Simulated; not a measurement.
# How electrons decay in KI

KI (space group Pm3̄m, No. 221); a = 4.291 Å. The states were computed for this cell by PBE. Shown are waves along the normal of the (111) plane, without any component across it: on the right those that travel, on the left how fast the others decay. Energies count from the highest filled level.

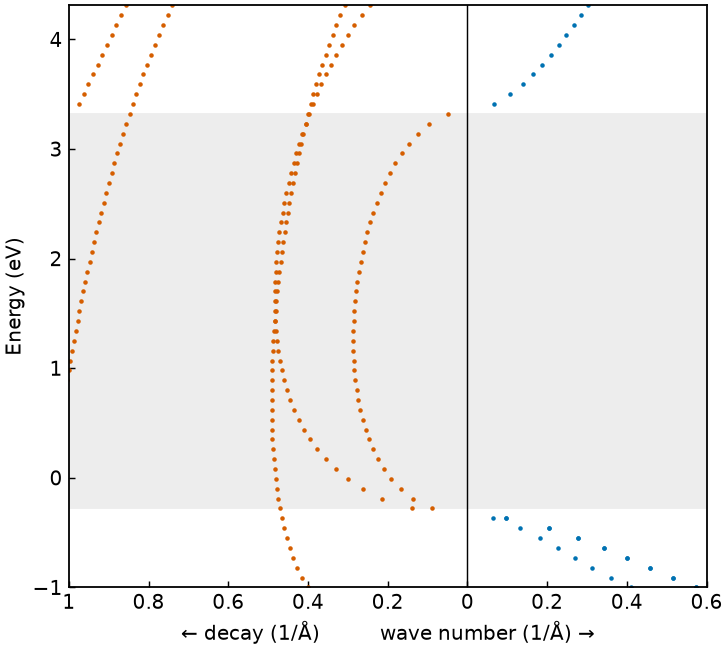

In the shaded range no wave travels along this direction; there every state dies off. The slowest one falls off by a factor e over 3.5 Å where it decays the fastest, 1.5 eV above the lower edge of that range. The chance to tunnel goes with the square of the amplitude: a layer 1.0 nm thick passes of the order of exp(−2 × 0.29 × 10) = 0.003 of the waves at that energy. PBE makes the gap too small as a rule, and with it the decay. This is not the usual form of KI, which has the space group Fm3̄m.

Cost of the run (SCF and transmission, PBE, KI, 2 atoms, k-mesh 9×9×9, cutoff 420 eV): 1.7 min of wall time on 2 threads of Arm Neoverse N1, shared host.
